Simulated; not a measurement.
Geometry relaxation of CH4AlCl2F

- system: CH4AlCl2F
- method: RKS PBE0-D4/def2-TZVP

The geometry is a transition state displaced along its imaginary mode. The reaction was set up to form Al1–F6 and C2–H5 and to break Al1–C2 and H5–F6 (atoms counted from 1 in the order of the input); sticks are drawn by distance alone. Figures and captions count atoms from 1; the log counts them from 0 in places.

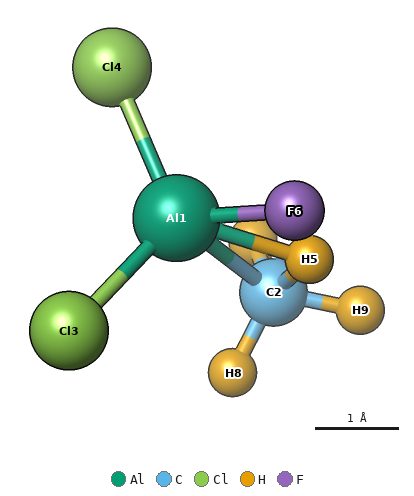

**Figure 1.** The structure as given in the input (ball-and-stick view, seen at a tilt; atoms are numbered from 1 in the order of the input). Sticks mark near contacts.

Summary

| quantity | value |
| --- | --- |
| outcome | converged |
| total energy | −35455.0437 eV |
| mean-field energy | −35454.8603 eV |
| dispersion energy | −0.1834 eV |
| SCF solution under orbital rotations | stable |
| largest force (length of the vector) at the end | 0.002 eV/Å |
| dipole moment | 2.62 D |
| hardware | 4 threads of Arm Neoverse V1, 23 GiB of memory available, shared host |
| wall time | 1.9 min (CPU time 7.3 min) |
| peak memory | 0.58 GiB |

The input
```yaml
crystal:
  periodic: [false, false, false]
  atoms:
    - {symbol: Al, position_ang: [0.071107, -1.065614, 0.247066]}
    - {symbol: C, position_ang: [-0.203395, 1.030658, -0.149707]}
    - {symbol: Cl, position_ang: [-1.244033, -2.265903, -0.855101]}
    - {symbol: Cl, position_ang: [0.233813, -1.423960, 2.290322]}
    - {symbol: H, position_ang: [0.781046, 0.361038, -0.481387]}
    - {symbol: F, position_ang: [1.499401, -0.856887, -0.536621]}
    - {symbol: H, position_ang: [-0.413942, 1.437923, 0.851215]}
    - {symbol: H, position_ang: [-1.138000, 1.018956, -0.724556]}
    - {symbol: H, position_ang: [0.414003, 1.763689, -0.641230]}
basis:
  gaussian: {orbitals: def2-TZVP}
hamiltonian: {xc: pbe0, dispersion: d4}
relax: {f_tol: 0.005, max_steps: 200}
```

Command:
```bash
dft run in.yaml --threads 4 --pin off --events-out ev --progress --plain --max-ram 9574MiB
```

The program's output
```
Functional definition: PBE0
  name "PBE0"
  cite "Adamo & Barone, J. Chem. Phys. 110, 6158 (1999) doi:10.1063/1.478522"
  cite "Perdew, Burke & Ernzerhof, Phys. Rev. Lett. 77, 3865 (1996) doi:10.1103/PhysRevLett.77.3865"
  parent pbe
  parameter a = 0.25
  parameter kappa = 0.804
  parameter beta = 0.06672455060314922
  exchange = (1 - a)*pbe_x(kappa = kappa, mu = beta*pi^2/3) + a*exact_x
  correlation = pbe_c(beta = beta)
1327 factors; their error is unknown
mean field evaluation 1: about -35448.2254 eV, gradient 5.3e1 eV
mean field evaluation 2: about -35447.3704 eV, gradient 5.8e1 eV
mean field evaluation 4: about -35453.5197 eV, gradient 2.1e0 eV
mean field evaluation 8: about -35453.6178 eV, gradient 3.5e-2 eV
mean field -35453.61777396 eV, -1302.8964218679 hartree, gradient 5.7e-5 eV, S^2 0.000000; 0 other end points of the search recorded, 0 dependent functions left out
the calculation of the forces begins
reference -35453.61780505 eV, -1302.8964230102 hartree; 33, 33 occupied and 164, 164 virtual orbitals, 1327 factors
relax step   1: F+E_penalty+E_count = -35453.80471292 eV  Δ(F+E_penalty+E_count) = +0.000e0 eV  max|allowed force component| = 2.205e0 eV/Å  Δτ_max = 0.0000 Å  (26 SCF iters, accepted)
these checks for a lower state are left out or cut short: starts, cluster_reference, orbital_swaps, neighbouring_geometries, increment
1327 factors; their error is unknown
mean field evaluation 16: about -35453.7428 eV, gradient 8.0e0 eV
mean field -35454.04370702 eV, -1302.9120746191 hartree, gradient 8.5e-6 eV, S^2 0.000000; 0 other end points of the search recorded, 0 dependent functions left out
[... from here on the field's lines of each further geometry are left out, up to the last ...]
relax step   2: F+E_penalty+E_count = -35454.23075699 eV  Δ(F+E_penalty+E_count) = -4.260e-1 eV  max|allowed force component| = 1.635e0 eV/Å  Δτ_max = 0.1712 Å  (30 SCF iters, accepted)
relax step   3: F+E_penalty+E_count = -35454.70800917 eV  Δ(F+E_penalty+E_count) = -4.773e-1 eV  max|allowed force component| = 8.706e-1 eV/Å  Δτ_max = 0.1950 Å  (37 SCF iters, accepted)
relax step   4: F+E_penalty+E_count = -35454.85997696 eV  Δ(F+E_penalty+E_count) = -1.520e-1 eV  max|allowed force component| = 5.697e-1 eV/Å  Δτ_max = 0.2000 Å  (37 SCF iters, accepted)
relax step   5: F+E_penalty+E_count = -35454.96437144 eV  Δ(F+E_penalty+E_count) = -1.044e-1 eV  max|allowed force component| = 6.880e-1 eV/Å  Δτ_max = 0.1965 Å  (29 SCF iters, accepted)
relax step   6: F+E_penalty+E_count = -35454.98908476 eV  Δ(F+E_penalty+E_count) = -2.471e-2 eV  max|allowed force component| = 6.079e-1 eV/Å  Δτ_max = 0.0820 Å  (30 SCF iters, accepted)
relax step   7: F+E_penalty+E_count = -35455.00707911 eV  Δ(F+E_penalty+E_count) = -1.799e-2 eV  max|allowed force component| = 4.320e-1 eV/Å  Δτ_max = 0.0739 Å  (30 SCF iters, accepted)
relax step   8: F+E_penalty+E_count = -35455.01277341 eV  Δ(F+E_penalty+E_count) = -5.694e-3 eV  max|allowed force component| = 2.162e-1 eV/Å  Δτ_max = 0.0663 Å  (29 SCF iters, accepted)
relax step   9: F+E_penalty+E_count = -35455.01462734 eV  Δ(F+E_penalty+E_count) = -1.854e-3 eV  max|allowed force component| = 1.636e-1 eV/Å  Δτ_max = 0.0271 Å  (30 SCF iters, accepted)
relax step  10: F+E_penalty+E_count = -35455.01575977 eV  Δ(F+E_penalty+E_count) = -1.132e-3 eV  max|allowed force component| = 3.841e-2 eV/Å  Δτ_max = 0.0219 Å  (30 SCF iters, accepted)
relax step  11: F+E_penalty+E_count = -35455.01658366 eV  Δ(F+E_penalty+E_count) = -8.239e-4 eV  max|allowed force component| = 6.492e-2 eV/Å  Δτ_max = 0.0451 Å  (29 SCF iters, accepted)
relax step  12: F+E_penalty+E_count = -35455.00467752 eV  Δ(F+E_penalty+E_count) = +1.191e-2 eV  max|allowed force component| = 7.985e-1 eV/Å  Δτ_max = 0.1956 Å  (28 SCF iters, rejected (line search))
relax step  13: F+E_penalty+E_count = -35455.01947600 eV  Δ(F+E_penalty+E_count) = -2.892e-3 eV  max|allowed force component| = 6.166e-2 eV/Å  Δτ_max = 0.0650 Å  (29 SCF iters, accepted)
relax step  14: F+E_penalty+E_count = -35455.02290056 eV  Δ(F+E_penalty+E_count) = -3.425e-3 eV  max|allowed force component| = 2.266e-1 eV/Å  Δτ_max = 0.0975 Å  (29 SCF iters, accepted)
relax step  15: F+E_penalty+E_count = -35455.01947220 eV  Δ(F+E_penalty+E_count) = +3.428e-3 eV  max|allowed force component| = 6.491e-1 eV/Å  Δτ_max = 0.1496 Å  (28 SCF iters, rejected (line search))
relax step  16: F+E_penalty+E_count = -35455.03026743 eV  Δ(F+E_penalty+E_count) = -7.367e-3 eV  max|allowed force component| = 1.147e-1 eV/Å  Δτ_max = 0.0748 Å  (29 SCF iters, accepted)
relax step  17: F+E_penalty+E_count = -35455.03565991 eV  Δ(F+E_penalty+E_count) = -5.392e-3 eV  max|allowed force component| = 8.335e-2 eV/Å  Δτ_max = 0.0740 Å  (29 SCF iters, accepted)
relax step  18: F+E_penalty+E_count = -35455.03847674 eV  Δ(F+E_penalty+E_count) = -2.817e-3 eV  max|allowed force component| = 2.652e-1 eV/Å  Δτ_max = 0.1097 Å  (29 SCF iters, accepted)
relax step  19: F+E_penalty+E_count = -35455.04068846 eV  Δ(F+E_penalty+E_count) = -2.212e-3 eV  max|allowed force component| = 1.187e-1 eV/Å  Δτ_max = 0.0419 Å  (29 SCF iters, accepted)
relax step  20: F+E_penalty+E_count = -35455.04233095 eV  Δ(F+E_penalty+E_count) = -1.642e-3 eV  max|allowed force component| = 3.396e-2 eV/Å  Δτ_max = 0.0477 Å  (30 SCF iters, accepted)
relax step  21: F+E_penalty+E_count = -35455.04301852 eV  Δ(F+E_penalty+E_count) = -6.876e-4 eV  max|allowed force component| = 9.091e-3 eV/Å  Δτ_max = 0.0473 Å  (29 SCF iters, accepted)
relax step  22: F+E_penalty+E_count = -35455.04321119 eV  Δ(F+E_penalty+E_count) = -1.927e-4 eV  max|allowed force component| = 2.353e-2 eV/Å  Δτ_max = 0.0287 Å  (29 SCF iters, accepted)
relax step  23: F+E_penalty+E_count = -35455.04331942 eV  Δ(F+E_penalty+E_count) = -1.082e-4 eV  max|allowed force component| = 2.647e-2 eV/Å  Δτ_max = 0.0161 Å  (30 SCF iters, accepted)
relax step  24: F+E_penalty+E_count = -35455.04342457 eV  Δ(F+E_penalty+E_count) = -1.051e-4 eV  max|allowed force component| = 2.228e-2 eV/Å  Δτ_max = 0.0203 Å  (29 SCF iters, accepted)
relax step  25: F+E_penalty+E_count = -35455.04349464 eV  Δ(F+E_penalty+E_count) = -7.006e-5 eV  max|allowed force component| = 1.786e-2 eV/Å  Δτ_max = 0.0197 Å  (30 SCF iters, accepted)
relax step  26: F+E_penalty+E_count = -35455.04355800 eV  Δ(F+E_penalty+E_count) = -6.336e-5 eV  max|allowed force component| = 2.168e-2 eV/Å  Δτ_max = 0.0271 Å  (29 SCF iters, accepted)
relax step  27: F+E_penalty+E_count = -35455.04357432 eV  Δ(F+E_penalty+E_count) = -1.632e-5 eV  max|allowed force component| = 2.469e-2 eV/Å  Δτ_max = 0.0155 Å  (30 SCF iters, accepted)
relax step  28: F+E_penalty+E_count = -35455.04358253 eV  Δ(F+E_penalty+E_count) = -8.215e-6 eV  max|allowed force component| = 2.951e-2 eV/Å  Δτ_max = 0.0489 Å  (29 SCF iters, accepted)
relax step  29: F+E_penalty+E_count = -35455.04320499 eV  Δ(F+E_penalty+E_count) = +3.775e-4 eV  max|allowed force component| = 1.025e-1 eV/Å  Δτ_max = 0.0067 Å  (31 SCF iters, rejected (line search))
relax step  30: F+E_penalty+E_count = -35455.04364819 eV  Δ(F+E_penalty+E_count) = -6.565e-5 eV  max|allowed force component| = 4.291e-3 eV/Å  Δτ_max = 0.0034 Å  (31 SCF iters, accepted)
the calculation of the forces begins
reference -35454.86032481 eV, -1302.9420847694 hartree; 33, 33 occupied and 164, 164 virtual orbitals, 1327 factors
relax step  31: F+E_penalty+E_count = -35455.04365580 eV  Δ(F+E_penalty+E_count) = -7.615e-6 eV  max|allowed force component| = 1.757e-3 eV/Å  Δτ_max = 0.0082 Å  (30 SCF iters, accepted)
```

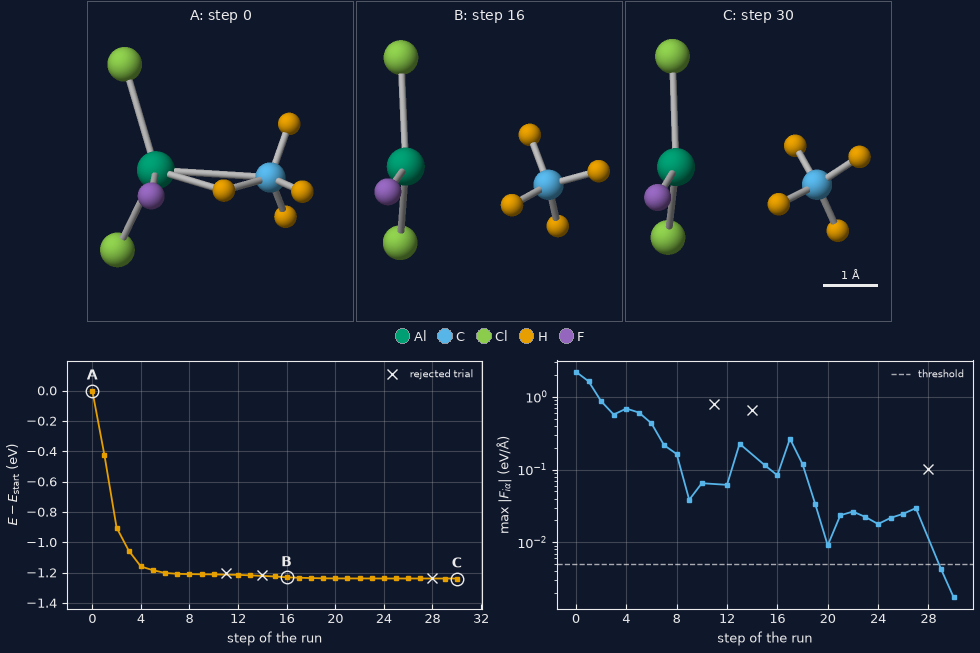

**Figure 2.** Frames of the relaxation (ball-and-stick view, seen at a tilt) above the curves, on which the letters mark them (the first geometry is step 0 here and step 1 in the log).

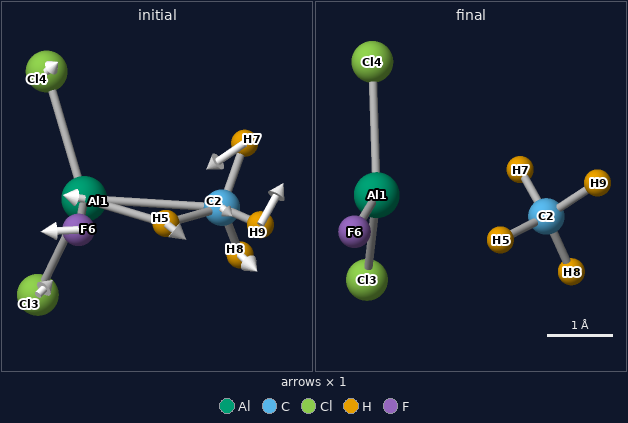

**Figure 3.** Before (left) and after (right) the relaxation, at one scale (ball-and-stick view, seen at a tilt). The white arrows give the displacements, at true length. Over 30 geometry steps the energy falls by 1.239 eV. The largest force component goes from 2.2 to 0.0018 eV/Å. The line search rejected the trial steps at points 11, 14, 28 (counted from 0) and went back. The largest move after the best rigid fit is that of H7, 0.79 Å. By element the largest moves are H 0.79 Å, F 0.59 Å, Cl 0.37 Å, Al 0.36 Å, C 0.22 Å. Among the contacts that change: Al1–H5 1.752 → 2.265 Å, Al1–C2 2.151 → 2.650 Å, C2–H5 1.236 → 1.098 Å, Al1–Cl3 2.094 → 2.078 Å. Bonds break: Al1–H5 (1.75 → 2.27 Å). Among the angles that change: H5–C2–H9 77.9° → 106.4°, H5–C2–H8 122.1° → 108.6°, H5–C2–H7 126.6° → 115.5°. (Atoms are counted from 1 in the order of the input.)

```
1327 factors; their error is unknown
mean field -35454.86029305 eV, -1302.9420836021 hartree, gradient 2.8e-5 eV, S^2 0.000000; 1 other end points of the search recorded, 0 dependent functions left out
the calculation of the forces begins
reference -35454.86032481 eV, -1302.9420847694 hartree; 33, 33 occupied and 164, 164 virtual orbitals, 1327 factors
Total energy: -35455.04368757 eV, -1302.9488232264 hartree
Atom 0 at     0.308476    -1.337019     0.330069 Å, force     0.000122    -0.001021    -0.000068 eV/Å
Atom 1 at    -0.207379     1.177113    -0.330120 Å, force    -0.000412     0.000265    -0.001414 eV/Å
Atom 2 at    -1.378906    -2.080718    -0.627894 Å, force    -0.000140     0.000613    -0.000237 eV/Å
Atom 3 at     0.348517    -1.153778     2.401412 Å, force     0.000056     0.000161     0.000509 eV/Å
Atom 4 at     0.647389     0.627351    -0.745685 Å, force    -0.000633     0.001097    -0.000379 eV/Å
Atom 5 at     1.744219    -1.383860    -0.465049 Å, force     0.000101     0.000325    -0.000081 eV/Å
Atom 6 at    -0.672636     0.726690     0.555888 Å, force     0.000142     0.001413     0.000631 eV/Å
Atom 7 at    -0.964936     1.277159    -1.103421 Å, force     0.001000    -0.001097     0.000304 eV/Å
Atom 8 at     0.175256     2.146962    -0.015200 Å, force    -0.000235    -0.001757     0.000734 eV/Å
Dipole moment:    -0.143907     0.516189    -0.098001 e Å
```

Trajectory as extended XYZ (Å, eV, eV/Å), 11 of the 31 frames kept, from step=1 to step=31
```
9
Properties=species:S:1:pos:R:3:forces:R:3 step=1 energy=-35453.80471
Al    0.0711   -1.0656    0.2471   -1.3024  -1.0406   0.7038
C    -0.2034    1.0307   -0.1497    0.0195   0.2059  -0.2194
Cl   -1.2440   -2.2659   -0.8551   -0.1294   0.1586   0.0536
Cl    0.2338   -1.4240    2.2903   -0.0761   0.1003   0.1692
H     0.7810    0.3610   -0.4814   -1.6598   1.1084   0.6897
F     1.4994   -0.8569   -0.5366    2.2052  -0.7656  -0.8595
H    -0.4139    1.4379    0.8512    0.5098  -0.5057  -0.1603
H    -1.1380    1.0190   -0.7246    0.3542  -0.3936  -0.0812
H     0.4140    1.7637   -0.6412    0.0790   1.1323  -0.2958
9
Properties=species:S:1:pos:R:3:forces:R:3 step=4 energy=-35454.85998
Al    0.2626   -1.2945    0.2084    0.2467   0.0087  -0.1213
C    -0.1842    1.1094   -0.1984   -0.1657   0.5697  -0.0361
Cl   -1.3828   -2.0231   -0.8646    0.2476  -0.0702   0.1109
Cl    0.1402   -1.2068    2.2988    0.0959  -0.1555  -0.2254
H     0.6693    0.4509   -0.4351   -0.0162   0.3802  -0.0991
F     1.7522   -1.1563   -0.5481   -0.4847  -0.5169   0.3744
H    -0.3496    1.2338    0.8776    0.0509  -0.0571  -0.2767
H    -1.1041    0.8323   -0.7235    0.2288   0.0314   0.1250
H     0.1964    2.0542   -0.6149   -0.2032  -0.1903   0.1482
9
Properties=species:S:1:pos:R:3:forces:R:3 step=7 energy=-35455.00708
Al    0.2668   -1.4050    0.2360    0.3662  -0.0798  -0.1729
C    -0.1863    1.2292   -0.2290    0.2182  -0.1183  -0.1032
Cl   -1.3642   -2.0916   -0.8602    0.0670   0.0438   0.0583
Cl    0.1701   -1.2755    2.3102   -0.0104   0.0033  -0.0767
H     0.7141    0.6509   -0.5115   -0.1017   0.0737   0.0327
F     1.7624   -1.4431   -0.4768   -0.4320   0.0287   0.1995
H    -0.3315    1.2427    0.8487    0.0023   0.0512   0.0573
H    -1.0729    0.8551   -0.7366   -0.0346   0.0341  -0.0422
H     0.0416    2.2373   -0.5810   -0.0750  -0.0367   0.0474
9
Properties=species:S:1:pos:R:3:forces:R:3 step=10 energy=-35455.01576
Al    0.2666   -1.4513    0.2580    0.0384   0.0116  -0.0159
C    -0.1723    1.2446   -0.2492    0.0069  -0.0261  -0.0146
Cl   -1.3691   -2.1090   -0.8327   -0.0272  -0.0069  -0.0117
Cl    0.1649   -1.3008    2.3237   -0.0041   0.0014   0.0267
H     0.7345    0.7069   -0.5601   -0.0097  -0.0094  -0.0061
F     1.7411   -1.4499   -0.4589   -0.0046  -0.0005   0.0044
H    -0.3137    1.2064    0.8314   -0.0028   0.0144  -0.0048
H    -1.0542    0.8728   -0.7702    0.0153   0.0070   0.0018
H     0.0021    2.2801   -0.5420   -0.0122   0.0084   0.0202
9
Properties=species:S:1:pos:R:3:forces:R:3 step=13 energy=-35455.01948
Al    0.2744   -1.4302    0.2814   -0.0617  -0.0037   0.0346
C    -0.1758    1.2306   -0.2734    0.0113   0.0125  -0.0461
Cl   -1.3707   -2.0898   -0.7991    0.0087   0.0106   0.0036
Cl    0.1777   -1.2997    2.3515    0.0069   0.0041  -0.0026
H     0.7169    0.7002   -0.6349   -0.0383   0.0170  -0.0041
F     1.7452   -1.4339   -0.4384    0.0527   0.0019  -0.0232
H    -0.3298    1.1025    0.8002   -0.0137  -0.0138   0.0010
H    -1.0616    0.9327   -0.8322    0.0167  -0.0094   0.0109
H     0.0235    2.2875   -0.4553    0.0173  -0.0193   0.0259
9
Properties=species:S:1:pos:R:3:forces:R:3 step=16 energy=-35455.03027
Al    0.2811   -1.3950    0.3161   -0.0366   0.0189   0.0171
C    -0.1822    1.2075   -0.3079    0.0040   0.0587  -0.0456
Cl   -1.3689   -2.0612   -0.7542    0.0103   0.0073   0.0083
Cl    0.2041   -1.2847    2.3898    0.0077   0.0007  -0.0035
H     0.6840    0.6845   -0.7368   -0.0569   0.0282   0.0066
F     1.7490   -1.3967   -0.4131    0.0314  -0.0089  -0.0067
H    -0.3706    0.9467    0.7414   -0.0106   0.0002  -0.0611
H    -1.0714    1.0284   -0.9115    0.0626   0.0096   0.0499
H     0.0750    2.2702   -0.3238   -0.0118  -0.1147   0.0351
9
Properties=species:S:1:pos:R:3:forces:R:3 step=19 energy=-35455.04069
Al    0.3007   -1.3431    0.3418    0.0246  -0.0416  -0.0146
C    -0.1991    1.1854   -0.3410    0.0063   0.0778   0.0767
Cl   -1.3477   -2.0458   -0.7086   -0.0118   0.0019  -0.0093
Cl    0.2439   -1.2389    2.4178   -0.0003   0.0237   0.0102
H     0.6150    0.6455   -0.8395   -0.0113   0.0114  -0.0307
F     1.7726   -1.3832   -0.3843   -0.0305   0.0405   0.0035
H    -0.4661    0.7896    0.6515   -0.0203   0.0312  -0.0591
H    -1.0838    1.1898   -0.9754    0.0642  -0.0262   0.0412
H     0.1644    2.2007   -0.1624   -0.0208  -0.1187  -0.0179
9
Properties=species:S:1:pos:R:3:forces:R:3 step=22 energy=-35455.04321
Al    0.3045   -1.3294    0.3370   -0.0017  -0.0048  -0.0016
C    -0.2036    1.1733   -0.3350    0.0041   0.0089   0.0079
Cl   -1.3510   -2.0615   -0.6840    0.0016  -0.0021   0.0007
Cl    0.2781   -1.1984    2.4132    0.0005   0.0041   0.0000
H     0.6051    0.6117   -0.8201   -0.0141   0.0040   0.0035
F     1.7657   -1.3531   -0.4113    0.0000  -0.0035  -0.0003
H    -0.5568    0.7596    0.6204    0.0056   0.0061  -0.0235
H    -1.0473    1.2414   -1.0176    0.0155  -0.0021   0.0126
H     0.2053    2.1563   -0.1025   -0.0113  -0.0107   0.0007
9
Properties=species:S:1:pos:R:3:forces:R:3 step=25 energy=-35455.04349
Al    0.3080   -1.3366    0.3367    0.0032   0.0006   0.0004
C    -0.2058    1.1776   -0.3350   -0.0109  -0.0054   0.0137
Cl   -1.3565   -2.0771   -0.6629    0.0010   0.0014   0.0015
Cl    0.3021   -1.1777    2.4111    0.0008  -0.0005  -0.0055
H     0.6120    0.6169   -0.8051   -0.0009  -0.0041  -0.0010
F     1.7608   -1.3665   -0.4275   -0.0057   0.0012   0.0028
H    -0.6026    0.7426    0.5928    0.0076   0.0093  -0.0179
H    -1.0220    1.2713   -1.0473    0.0114  -0.0003   0.0064
H     0.2041    2.1494   -0.0627   -0.0066  -0.0021  -0.0004
9
Properties=species:S:1:pos:R:3:forces:R:3 step=28 energy=-35455.04358
Al    0.3084   -1.3343    0.3288    0.0041  -0.0112   0.0000
C    -0.2070    1.1770   -0.3297    0.0017  -0.0097  -0.0295
Cl   -1.3819   -2.0812   -0.6224    0.0036   0.0052  -0.0016
Cl    0.3528   -1.1515    2.4003    0.0010   0.0041  -0.0014
H     0.6521    0.6298   -0.7421   -0.0162   0.0105   0.0184
F     1.7430   -1.3871   -0.4687   -0.0094   0.0060   0.0023
H    -0.6799    0.7239    0.5505    0.0013  -0.0115   0.0081
H    -0.9587    1.2773   -1.1093    0.0115   0.0067   0.0120
H     0.1711    2.1461   -0.0072    0.0024  -0.0003  -0.0084
9
Properties=species:S:1:pos:R:3:forces:R:3 step=31 energy=-35455.04366
Al    0.3085   -1.3370    0.3301    0.0001  -0.0010  -0.0001
C    -0.2074    1.1771   -0.3301   -0.0004   0.0003  -0.0014
Cl   -1.3789   -2.0807   -0.6279   -0.0001   0.0006  -0.0002
Cl    0.3485   -1.1538    2.4014    0.0001   0.0002   0.0005
H     0.6474    0.6274   -0.7457   -0.0006   0.0011  -0.0004
F     1.7442   -1.3839   -0.4650    0.0001   0.0003  -0.0001
H    -0.6726    0.7267    0.5559    0.0001   0.0014   0.0006
H    -0.9649    1.2772   -1.1034    0.0010  -0.0011   0.0003
H     0.1753    2.1470   -0.0152   -0.0002  -0.0018   0.0007
```
